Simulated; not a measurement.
# AlNi3: scans of the energy surface, part 4 of 4

This session takes AlNi3 and sets out to relax the cell, break the symmetry and see whether a relaxation comes back and disturb the structure and relax it again.

DFT PBE, scalar-relativistic, plane waves, PAW.

## 5. The disturbance

All atoms moved at random, sigma 0.02 Å a component. Displacements in the unstrained cell, with the mean shift removed:

| atom | ux (Å) | uy (Å) | uz (Å) |
| --- | --- | --- | --- |
| Al1 | 0.005 | -0.003 | 0.007 |
| Al2 | -0.003 | -0.001 | -0.035 |
| Ni3 | 0.041 | 0.024 | -0.001 |
| Ni4 | -0.001 | 0.006 | -0.025 |
| Ni5 | 0.012 | -0.014 | 0.015 |
| Ni6 | -0.035 | -0.002 | 0.025 |
| Ni7 | -0.010 | -0.003 | -0.001 |
| Ni8 | -0.009 | -0.006 | 0.015 |

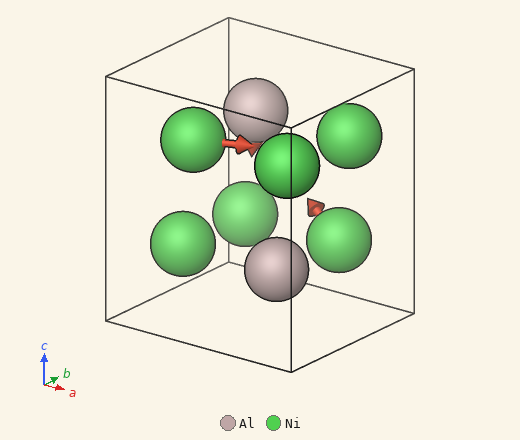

The displacements as arrows, enlarged. Each atom of the cell is drawn once.

## 6. The disturbed cell, one point

input.yaml

```yaml
crystal:
  lattice:
    - [5.0714178562, 0.0, 0.0]
    - [-2.5357089281, 4.3919766967, 0.0]
    - [0.0, 0.0, 4.0805343505]
  atoms:
    - { symbol: Al, position: [0.6674189995, 0.3327331916, 0.251668794] }
    - { symbol: Al, position: [0.332516727, 0.6663959388, 0.7414488719] }
    - { symbol: Ni, position: [0.3401206484, 0.1701013841, 0.7498189925], spin: -0.22 }
    - { symbol: Ni, position: [0.8357492978, 0.1659022412, 0.7438603359], spin: -0.22 }
    - { symbol: Ni, position: [0.8361563117, 0.6674956302, 0.7535598977], spin: -0.22 }
    - { symbol: Ni, position: [0.6635983389, 0.834847386, 0.2561675905], spin: -0.22 }
    - { symbol: Ni, position: [0.1622802091, 0.8347257666, 0.2497086862], spin: -0.22 }
    - { symbol: Ni, position: [0.1621594677, 0.3277984615, 0.2537668315], spin: -0.22 }
basis:
  ecutwfc: 420
kpoints:
  mp_grid: { grid: [12, 12, 8] }
hamiltonian:
  xc: pbe
scf:
  occupations: { method: gaussian, width: 0.15 }
output:
  forces: true
  stress: true
  eigenvalues: true
  populations: true
magnetization:
  spin_polarized: true
```

The run is started by

```
$ dft run input.yaml --threads 2 --pin off --max-ram 5120MiB --backend cpu --events-out ev --progress --plain --runs-dir out
```

Standard output:

```text
Warning: RAYON_NUM_THREADS=2 ignored (pool sized by the plan → 2); use --threads N
Engine: dft, x86_64-unknown-linux-gnu
Pseudopotentials: kind: paw
Pseudopotential: Al, paw, valence charge 3, recommended cutoff 420 eV (normal), Al.paw
Pseudopotential: Ni, paw, valence charge 18, recommended cutoff 420 eV (normal), Ni.paw
Functional definition: PBE
  parameter kappa = 0.804
  parameter beta = 0.06672455060314922
  exchange = pbe_x(kappa = kappa, mu = beta*pi^2/3)
  correlation = pbe_c(beta = beta)
Crystal: 8 atoms, lattice volume = 90.888 Å³
Basis set: ecut = 420 eV, 1795 PW (Γ), exchange–correlation on 72×72×60 points (8 copies of the dense FFT grid, shifted against one another)
Bands: 70, of which v1, the nominal top of the filled ones, is band 57 counted from 1 (56 counted from 0)
Symmetry: 1 space group operations
Space group: P1 (ITA 1), of the structure as read, at distance tolerance 4.5e-5 Å
Magnetic group: BNS 1.1 (UNI 1), of the structure as read, at distance tolerance 4.5e-5 Å
k-points: 580 of 1152 (time reversal used)
Non-local potential: Al, projectors of the file, l = 0: 2, l = 1: 2, l = 2: 1
Non-local potential: Ni, projectors of the file, l = 0: 3, l = 1: 2, l = 2: 3, l = 3: 1
PAW form: soft (Blöchl's): semilocal exchange-correlation on the pseudo side does not see the compensation charge
PAW one-centre angular grid: Al, 110 points (default); XC on 64 Gauss nodes
PAW one-centre angular grid: Ni, 590 points (default); XC on 64 Gauss nodes
Initial density: superposition of atomic densities (chi_scale 0.1, normalization cell)
Starting moments: Σ|m| = 1.32 μB on 6 of 8 sites
Initial wavefunctions: pseudopotential atomic-orbital guess
Functional: x = pbe(κ = 0.804, μ = 0.2195149727645171), c = pbe(β = 0.06672455060314922)
iter 1 solved again at ethr=2.33e-3 eV; its pass at ethr=3.10e-3 eV (dr2=2.65e0 eV) is discarded
SCF iter   1: F=—  HF=-36110.248479 eV  |F-HF|=—  |Δ(HF+E_count)|=         —  Δρ=5.03e-2 (↑5.03e-2 ↓2.22e-2)  dr2=2.67e0  dr2_m=1.98e-1  M=-1.681 μB ∫|m|=1.877 μB  β_m=0.30  ethr=2.33e-3  ⟨swp⟩=1.8  Hψ=361364  notcnv=0
Mixer restart at iter 1: flushing history
preconditioner: auto → Kerker (q_TF=auto, 2.833 Å⁻¹)  [metal: Δε(μ)=0.000 eV  Ē_g=6.831 eV  σ=0.150 eV  W_gap=0.00  n_scr=26 (ndim 8)  ℏωp=31.6 eV  f_vac=0.000  D(μ)=8.55/eV (n_scr^D=118)]
spin=Collinear: Kerker preconditioning applied to the charge; magnetization (m = ρ↑ − ρ↓) channel mixes plain (no charge-response kernel on spin).
SCF iter   2: F=—  HF=-36110.290942 eV  |F-HF|=—  |Δ(HF+E_count)|=   4.25e-2  Δρ=2.22e-2 (↑1.63e-2 ↓2.22e-2)  dr2=7.81e-1  dr2_m=4.68e-2  M=-1.487 μB ∫|m|=1.721 μB  β_m=0.29  ethr=2.33e-3  ⟨swp⟩=2.0  Hψ=126566  notcnv=0
```

It took 2.5 min on 2 threads of Intel Xeon Platinum 8259CL at 2.50GHz (Skylake/Cascade Lake), shared host.

It was stopped at the time limit.

## 7. The disturbance

Atom 5 moved 0.45 Å. Displacements in the unstrained cell, with the mean shift removed:

| atom | ux (Å) | uy (Å) | uz (Å) |
| --- | --- | --- | --- |
| Al1 | -0.053 | 0.016 | -0.012 |
| Al2 | -0.053 | 0.016 | -0.012 |
| Ni3 | -0.053 | 0.016 | -0.012 |
| Ni4 | -0.053 | 0.016 | -0.012 |
| Ni5 | 0.368 | -0.113 | 0.083 |
| Ni6 | -0.053 | 0.016 | -0.012 |
| Ni7 | -0.053 | 0.016 | -0.012 |
| Ni8 | -0.053 | 0.016 | -0.012 |

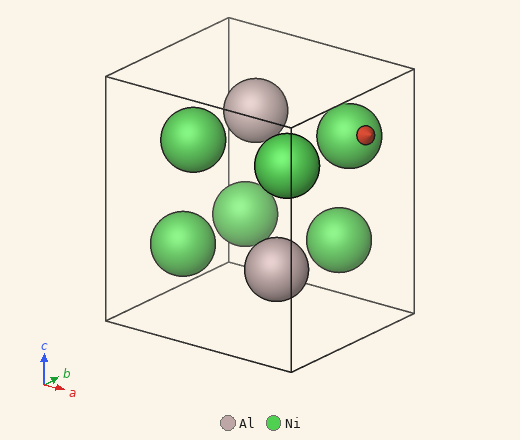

The displacements as arrows, enlarged. Each atom of the cell is drawn once.

## 8. The disturbed cell, one point

input.yaml

```yaml
crystal:
  lattice:
    - [5.0714178562, 0.0, 0.0]
    - [-2.5357089281, 4.3919766967, 0.0]
    - [0.0, 0.0, 4.0805343505]
  atoms:
    - { symbol: Al, position: [0.658129459, 0.3369959237, 0.2470969278] }
    - { symbol: Al, position: [0.3247961257, 0.6703292571, 0.7470969278] }
    - { symbol: Ni, position: [0.320717475, 0.1682899317, 0.7470969278], spin: -0.22 }
    - { symbol: Ni, position: [0.8268354511, 0.1682899317, 0.7470969278], spin: -0.22 }
    - { symbol: Ni, position: [0.8951331121, 0.6451071846, 0.7703215051], spin: -0.22 }
    - { symbol: Ni, position: [0.6622081098, 0.8390352491, 0.2470969278], spin: -0.22 }
    - { symbol: Ni, position: [0.1560901337, 0.8390352491, 0.2470969278], spin: -0.22 }
    - { symbol: Ni, position: [0.1560901337, 0.332917273, 0.2470969278], spin: -0.22 }
basis:
  ecutwfc: 420
kpoints:
  mp_grid: { grid: [12, 12, 8] }
hamiltonian:
  xc: pbe
scf:
  occupations: { method: gaussian, width: 0.15 }
output:
  forces: true
  stress: true
  eigenvalues: true
  populations: true
magnetization:
  spin_polarized: true
```

The run is started by

```
$ dft run input.yaml --threads 2 --pin off --max-ram 5120MiB --backend cpu --events-out ev --progress --plain --runs-dir out
```

Standard output:

```text
Warning: RAYON_NUM_THREADS=2 ignored (pool sized by the plan → 2); use --threads N
Engine: dft, x86_64-unknown-linux-gnu
Pseudopotentials: kind: paw
Pseudopotential: Al, paw, valence charge 3, recommended cutoff 420 eV (normal), Al.paw
Pseudopotential: Ni, paw, valence charge 18, recommended cutoff 420 eV (normal), Ni.paw
Functional definition: PBE
  parameter kappa = 0.804
  parameter beta = 0.06672455060314922
  exchange = pbe_x(kappa = kappa, mu = beta*pi^2/3)
  correlation = pbe_c(beta = beta)
Crystal: 8 atoms, lattice volume = 90.888 Å³
Basis set: ecut = 420 eV, 1795 PW (Γ), exchange–correlation on 72×72×60 points (8 copies of the dense FFT grid, shifted against one another)
Bands: 70, of which v1, the nominal top of the filled ones, is band 57 counted from 1 (56 counted from 0)
Symmetry: 1 space group operations
Space group: P1 (ITA 1), of the structure as read, at distance tolerance 4.5e-5 Å
Magnetic group: BNS 1.1 (UNI 1), of the structure as read, at distance tolerance 4.5e-5 Å
k-points: 580 of 1152 (time reversal used)
Non-local potential: Al, projectors of the file, l = 0: 2, l = 1: 2, l = 2: 1
Non-local potential: Ni, projectors of the file, l = 0: 3, l = 1: 2, l = 2: 3, l = 3: 1
PAW form: soft (Blöchl's): semilocal exchange-correlation on the pseudo side does not see the compensation charge
PAW one-centre angular grid: Al, 110 points (default); XC on 64 Gauss nodes
PAW one-centre angular grid: Ni, 590 points (default); XC on 64 Gauss nodes
Initial density: superposition of atomic densities (chi_scale 0.1, normalization cell)
Starting moments: Σ|m| = 1.32 μB on 6 of 8 sites
Initial wavefunctions: pseudopotential atomic-orbital guess
Functional: x = pbe(κ = 0.804, μ = 0.2195149727645171), c = pbe(β = 0.06672455060314922)
iter 1 solved again at ethr=2.67e-3 eV; its pass at ethr=3.10e-3 eV (dr2=3.04e0 eV) is discarded
SCF iter   1: F=—  HF=-36109.061899 eV  |F-HF|=—  |Δ(HF+E_count)|=         —  Δρ=4.87e-2 (↑4.87e-2 ↓2.56e-2)  dr2=3.07e0  dr2_m=1.62e-1  M=-1.598 μB ∫|m|=1.776 μB  β_m=0.30  ethr=2.67e-3  ⟨swp⟩=1.8  Hψ=359685  notcnv=0
Mixer restart at iter 1: flushing history
preconditioner: auto → Kerker (q_TF=auto, 2.833 Å⁻¹)  [metal: Δε(μ)=0.000 eV  Ē_g=6.876 eV  σ=0.150 eV  W_gap=0.00  n_scr=26 (ndim 8)  ℏωp=31.6 eV  f_vac=0.000  D(μ)=9.57/eV (n_scr^D=136)]
spin=Collinear: Kerker preconditioning applied to the charge; magnetization (m = ρ↑ − ρ↓) channel mixes plain (no charge-response kernel on spin).
SCF iter   2: F=—  HF=-36109.171831 eV  |F-HF|=—  |Δ(HF+E_count)|=   1.10e-1  Δρ=2.14e-2 (↑1.86e-2 ↓2.14e-2)  dr2=1.16e0  dr2_m=2.68e-2  M=-1.367 μB ∫|m|=1.569 μB  β_m=0.30  ethr=2.67e-3  ⟨swp⟩=2.0  Hψ=125141  notcnv=0
Error: SIGTERM received: cancelled by the caller after 2 completed SCF iterations
```

Run time: 2 min. Hardware: 2 threads of Intel Xeon Platinum 8259CL at 2.50GHz (Skylake/Cascade Lake), shared host.

The run hit its time limit, so its numbers aren't used.

## 9. Outcome

This closing draws on all 4 parts. Changes of volume or cell count from the first structure of part 1.

```
                                                               quantity                                                                       value
                                                           relaxed cell  a = 5.071 Å, b = 5.071 Å, c = 4.081 Å, α = 90.00°, β = 90.00°, γ = 120.00°
                                                   space group (0.01 Å)                                                          P6_3/mmc (No. 194)
                                                                 volume                                                               11.36 Å³/atom
formation energy (elements from runs with the same settings, not shown)                                                               -0.42 eV/atom
                                                           total moment                                                               -1.08 μB/cell
                    all atoms moved at random, sigma 0.02 A a component                                                                     timeout
                                                    atom 5 moved 0.45 A                                                                     timeout
```

The relaxed volume is 3.5 % larger than at the start. Symmetry broken, then relaxed, step 5: this part did not finish, so it gives no result. Test of stability by relaxation, step 7: this part did not finish, so it gives no result.
